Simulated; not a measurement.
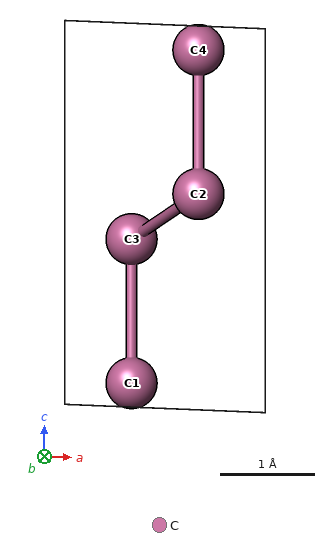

**Figure 1.** The input geometry (ball-and-stick view of the cell of the calculation, along the b axis; atoms are numbered from 1 in the order of the input).

# C: field-gradient calculation

System: C (P-1, 4 atoms in the cell).
Method: DFT, PBE, PAW with the program's default frozen-core files, scalar-relativistic, no spin polarisation.

The structure derives from an entry of the Crystallography Open Database. It belongs to a series of runs on one base structure; here: equal xy, yz and zx shear strains of -3 %, PAW files. Figures and captions count atoms from 1; the log counts them from 0 in places.

### Input file
```yaml
crystal:
  lattice:
    - [2.5220988435, -0.0378314826, -0.0378314826]
    - [-1.2938124467, 2.2031174106, -0.0138472837]
    - [-0.061779, -0.061779, 4.1186]
  atoms:
    - { symbol: C, position: [0.3333333333, 0.6666666667, 0.0625] }
    - { symbol: C, position: [0.6666666667, 0.3333333333, 0.5625] }
    - { symbol: C, position: [0.3333333333, 0.6666666667, 0.4375] }
    - { symbol: C, position: [0.6666666667, 0.3333333333, 0.9375] }
kpoints:
  mp_grid: { grid: [16, 16, 9] }
scf:
  occupations: { method: fermi_dirac, width: 0.05 }
hamiltonian:
  xc: pbe
  pseudopotentials: { kind: paw }
output:
  forces: true
  stress: true
  eigenvalues: true
  efg: { contact_densities: true }
  write_density: true
  write_potential: true
  elf: true
  volumetric_format: npy
```

Machine: 1 thread of Arm Neoverse V2, 24 GiB of memory available, shared host.

Launch command:
```bash
dft run input.yaml --threads 1 --pin off --max-ram 4096MiB --backend cpu --events-out ev --progress --plain --runs-dir out
```

### Output
```
Engine: dft, aarch64-unknown-linux-gnu
Pseudopotentials: kind: paw
Pseudopotential: C, paw, valence charge 4, recommended cutoff 420 eV (normal), C.paw
Functional definition: PBE
  parameter kappa = 0.804
  parameter beta = 0.06672455060314922
  exchange = pbe_x(kappa = kappa, mu = beta*pi^2/3)
  correlation = pbe_c(beta = beta)
Crystal: 4 atoms, lattice volume = 22.673 Å³
Basis set: ecut = 420 eV, 435 PW (Γ), exchange–correlation on 36×36×60 points (8 copies of the dense FFT grid, shifted against one another)
Bands: 12, of which v1, the nominal top of the filled ones, is band 8 counted from 1 (7 counted from 0)
Symmetry: 2 space group operations
Space group: P-1 (ITA 2), of the structure as read, at distance tolerance 2.8e-5 Å
k-points: 1154 of 2304
Non-local potential: C, projectors of the file, l = 0: 2, l = 1: 2, l = 2: 1
PAW form: soft (Blöchl's): semilocal exchange-correlation on the pseudo side does not see the compensation charge
PAW one-centre angular grid: C, 110 points (default); XC on 64 Gauss nodes
Initial density: superposition of atomic densities (neutral atoms: chi_scale 0, normalization atom), corrected by the library's trained network
Initial wavefunctions: pseudopotential atomic-orbital guess
Functional: x = pbe(κ = 0.804, μ = 0.2195149727645171), c = pbe(β = 0.06672455060314922)
SCF iter   1: F=—  HF=-1003.014197 eV  |F-HF|=—  |Δ(HF+E_count)|=         —  Δρ=3.81e-3  dr2=1.59e-3  ethr=1.77e-3  ⟨swp⟩=5.9  Hψ=82292  notcnv=0
preconditioner: auto → none  [insulator: Δε(μ)=3.306 eV  Ē_g=16.912 eV  σ=0.050 eV  W_gap=1.00  n_scr=2 (ndim 8)  ℏωp=31.2 eV  f_vac=0.000  D(μ)=0.00/eV (n_scr^D=0)  ε∞_Penn≈4.4]
SCF iter   2: F=—  HF=-1003.013847 eV  |F-HF|=—  |Δ(HF+E_count)|=   3.50e-4  Δρ=1.68e-3  dr2=2.42e-4  ethr=9.95e-6  ⟨swp⟩=2.1  Hψ=29658  notcnv=0
SCF iter   3: F=—  HF=-1003.013925 eV  |F-HF|=—  |Δ(HF+E_count)|=   7.82e-5  Δρ=2.59e-4  dr2=4.75e-6  ethr=1.51e-6  ⟨swp⟩=2.6  Hψ=23253  notcnv=0
SCF iter   4: F=—  HF=-1003.013926 eV  |F-HF|=—  |Δ(HF+E_count)|=   6.14e-7  Δρ=7.41e-5  dr2=1.80e-6  ethr=2.97e-8  ⟨swp⟩=2.3  Hψ=21851  notcnv=0
iter 5 did not close the SCF: its close was put off for the readings that it lacked (scf_convergence_deferred on its scf_iter line)
SCF iter   5: F=-1003.013925 eV  HF=-1003.013925 eV  |F-HF|=5.87e-10  |Δ(HF+E_count)|=   5.51e-7  Δρ=8.07e-6  dr2=9.78e-9  ethr=1.13e-8  ⟨swp⟩=2.0  Hψ=19705  notcnv=0
SCF iter   6: F=-1003.013925 eV  HF=-1003.013925 eV  |F-HF|=9.24e-10  |Δ(HF+E_count)|=   3.53e-9  Δρ=3.17e-6  dr2=8.72e-10  ethr=6.11e-11  ⟨swp⟩=5.2  Hψ=73525  notcnv=0
SCF 1 converged in 6 iterations: F = -1003.013925 eV  dr2 = 8.72e-10
  greatest PAW one-centre occupation: 0.645 electrons in one spin orbital (limit 2), on the C atom at site 3 (counted from 0), in its partial waves of l = 0
SCF converged after 6 iterations
Free energy (F): -1003.013925 eV
Harris-Foulkes:  -1003.013925 eV  (|F-HF|=9.24e-10)
Internal energy: -1003.013925 eV  (E = F + TS)
E sigma→0 (E₀):  -1003.013925 eV
Fermi energy:    15.413648 eV
--- Per-component energies (eV) ---
  E_band       = 69.684478
  E_kinetic    = 369.361426
  E_local      = -246.800207  (includes V_loc(G=0)·N_el)
  E_nonlocal   = 106.779110
  E_hartree    = 54.510347
  E_xc         = -194.948793
  E_vxc        = -242.028687  (∫ρ·V_xc dr)
  E_paw        = -396.886916  (= ΣΔE_a)
  E_vpaw       = -26.647749  (= ΣTr[D̂ρ^β])
  E_aug_tail   = 0.000035  (compensation charges beyond the density's cutoff)
  E_ewald      = -695.028928
  E_smearing   = -0.000000  (= −TS)
  E_closure    = 0.000000  (closes the sum)
  Σ components = -1003.013925   (vs F -1003.013925, Δ=0.00e0)
--- Forces (eV/Å), atoms counted from 1 ---
  atom   1  C      0.25778187     0.15363679     0.09520024
  atom   2  C      0.01157633     0.11049761     0.04092406
  atom   3  C     -0.01157633    -0.11049761    -0.04092406
  atom   4  C     -0.25778187    -0.15363679    -0.09520024
  max |Σ_I F_I| component: 0.00e0 eV/Å
--- Stress (GPa, compression-positive) ---
       -4.210498      16.371494      14.051716
       16.371494      -4.071055      14.034662
       14.051716      14.034663      20.206743
  P = ⅓ Tr σ = 3.9751 GPa (39.751 kbar)
--- PAW observables at the nuclei: V_zz in 10²¹ V/m², potentials from the cell's mean, atoms counted from 1 ---
  atom   1  C  V_zz =    -0.514446   η = 0.2549   by run symmetry: allowed
            electrostatic potential = -419.220286 V   contact ρ = 866.382426 e/Å³
  atom   2  C  V_zz =    -0.278601   η = 0.2182   by run symmetry: allowed
            electrostatic potential = -419.213473 V   contact ρ = 866.374167 e/Å³
  atom   3  C  V_zz =    -0.278601   η = 0.2182   by run symmetry: allowed
            electrostatic potential = -419.213473 V   contact ρ = 866.374167 e/Å³
  atom   4  C  V_zz =    -0.514446   η = 0.2549   by run symmetry: allowed
            electrostatic potential = -419.220286 V   contact ρ = 866.382426 e/Å³
--- Band table (eV; the first three rows and the last of 1154) ---
  k-point 0: bands = ["-8.1851", "-2.3275", "-0.0893", "10.2163", "10.4306", "13.0822", "13.5641", "13.7985", "18.0499", "18.5644", "19.4697", "21.3854"]
  k-point 1: bands = ["-8.0992", "-3.0031", "0.7298", "10.2834", "10.4962", "12.6157", "13.3974", "13.5830", "18.2230", "18.7307", "19.7022", "21.3864"]
  k-point 2: bands = ["-7.8419", "-4.1030", "2.2560", "10.4778", "10.6850", "11.3541", "12.9738", "13.1327", "18.6752", "19.1699", "20.1686", "21.3859"]
  k-point 1153: bands = ["-2.0448", "-1.3874", "0.3467", "1.0132", "8.4008", "8.4584", "9.0347", "9.1600", "19.5539", "19.9575", "20.1570", "20.9880"]
```

### File rho_z.tsv
```
# z_ang	rho[e/angstrom^3]
# format = dft-planar-average/11
# lattice	2.522098843	-0.037831483	-0.037831483
# lattice	-1.293812447	2.203117411	-0.013847284
# lattice	-0.061779000	-0.061779000	4.118600000
# sites	4
# site	6	-0.025703204	1.452273259	0.235570483
# site	6	1.215377726	0.674400794	2.286875750
# site	6	-0.048870329	1.429106134	1.780045483
# site	6	1.192210601	0.651233669	3.831350750
0.000000	1.100921e0
0.137318	1.050724e0
0.274635	9.240276e-1
0.411953	7.723183e-1
0.549270	6.341892e-1
0.686588	5.221057e-1
0.823905	4.409489e-1
0.961223	3.978258e-1
1.098540	3.978674e-1
1.235858	4.410694e-1
1.373176	5.222838e-1
1.510493	6.343681e-1
1.647811	7.724024e-1
1.785128	9.239368e-1
1.922446	1.050468e0
2.059763	1.100599e0
2.197081	1.050468e0
2.334398	9.239368e-1
2.471716	7.724024e-1
2.609034	6.343681e-1
2.746351	5.222838e-1
2.883669	4.410694e-1
3.020986	3.978674e-1
3.158304	3.978258e-1
3.295621	4.409489e-1
3.432939	5.221057e-1
3.570256	6.341892e-1
3.707574	7.723183e-1
3.844891	9.240276e-1
3.982209	1.050724e0
```

### File v_z.tsv
```
# z_ang	v_es[eV]	v_tot[eV]
# format = dft-planar-average/11
# xc	pbe
# density_cutoff_ev	1680
# datasets	C=:simpson_from_first_knot:soft
# lattice	2.522098843	-0.037831483	-0.037831483
# lattice	-1.293812447	2.203117411	-0.013847284
# lattice	-0.061779000	-0.061779000	4.118600000
# sites	4
# site	6	-0.025703204	1.452273259	0.235570483
# site	6	1.215377726	0.674400794	2.286875750
# site	6	-0.048870329	1.429106134	1.780045483
# site	6	1.192210601	0.651233669	3.831350750
0.000000	-7.216385e0	-2.302975e1
0.137318	-6.456092e0	-2.206100e1
0.274635	-4.185359e0	-1.920823e1
0.411953	-8.964031e-1	-1.496279e1
0.549270	2.865603e0	-1.010458e1
0.686588	6.736417e0	-5.187278e0
0.823905	9.945529e0	-1.098366e0
0.961223	1.159610e1	9.174604e-1
1.098540	1.159625e1	9.179908e-1
1.235858	9.945838e0	-1.100342e0
1.373176	6.736480e0	-5.190860e0
1.510493	2.864830e0	-1.010832e1
1.647811	-8.985939e-1	-1.496764e1
1.785128	-4.189230e0	-1.921374e1
1.922446	-6.461336e0	-2.206769e1
2.059763	-7.222159e0	-2.303648e1
2.197081	-6.461336e0	-2.206769e1
2.334398	-4.189230e0	-1.921374e1
2.471716	-8.985939e-1	-1.496764e1
2.609034	2.864830e0	-1.010832e1
2.746351	6.736480e0	-5.190860e0
2.883669	9.945838e0	-1.100342e0
3.020986	1.159625e1	9.179908e-1
3.158304	1.159610e1	9.174604e-1
3.295621	9.945529e0	-1.098366e0
3.432939	6.736417e0	-5.187278e0
3.570256	2.865603e0	-1.010458e1
3.707574	-8.964031e-1	-1.496279e1
3.844891	-4.185359e0	-1.920823e1
3.982209	-6.456092e0	-2.206100e1
```

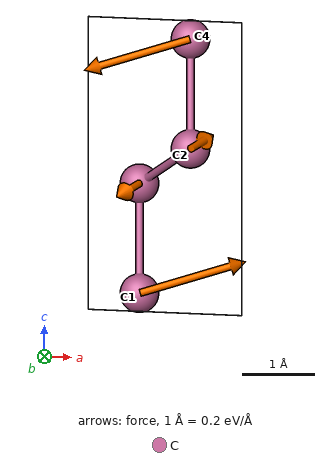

**Figure 2.** Forces on the atoms as orange arrows (ball-and-stick view of the cell of the calculation, along the b axis; atoms are numbered from 1 in the order of the input). The largest act on C1, C4 (0.31 eV/Å); C2, C3 (0.12 eV/Å). The geometry is not a stationary point of this energy.

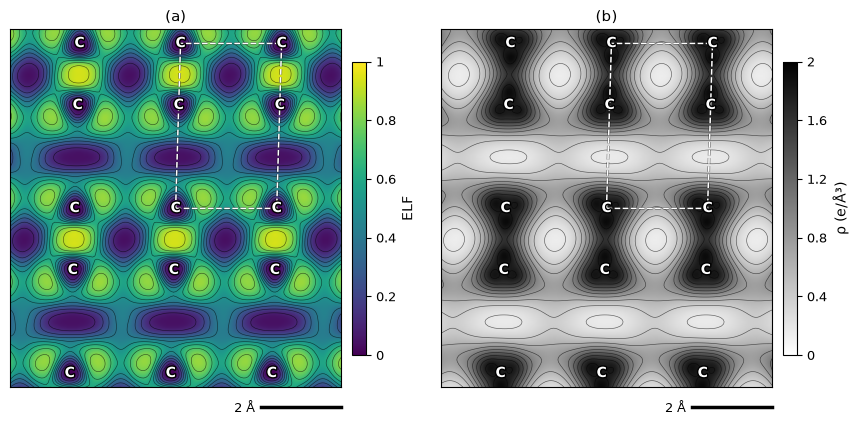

**Figure 3.** (a) ELF; (b) valence pseudo-density on the (100) plane of the conventional cell. The section cuts through C sites. C–C (1.54 Å): the density is about 1.6 e/Å³ at the midpoint; the ELF peaks at about 0.95 between the atoms, which marks a covalent bond. Away from the nuclei the density in this plane falls to 0.14 e/Å³ at its lowest. The fields are those of the smooth PAW valence density.

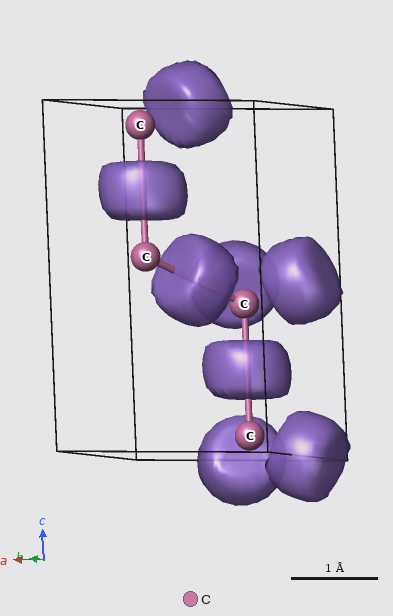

**Figure 4.** Isosurface of the ELF at 0.7 (purple), seen at an oblique angle. Only the valence region is drawn (cores and ρ < 0.01 e/Å³ removed). Sticks mark near contacts. The outline is the cell set on symmetry axes. The ELF exceeds this value in eight regions between bonded C–C atoms (shared pairs), counted in one cell of 4 atoms. C–C (1.56 Å): the ELF peaks at about 0.95 between the atoms (a covalent bond).

### Results in brief

```csv
quantity,value
outcome,converged
space group (tolerance 0.01 Å),P-1 (2)
electrons treated,16
free energy,−1003.0139 eV
Fermi energy,15.414 eV
gap on the k-point mesh,3.31 eV
pressure,3.98 GPa
field gradient V_zz (10²¹ V/m²),"C −0.51, C −0.28, C −0.28, C −0.51"
largest force (length of the vector),0.315 eV/Å
wall time,21 s
peak memory,0.56 GiB
```
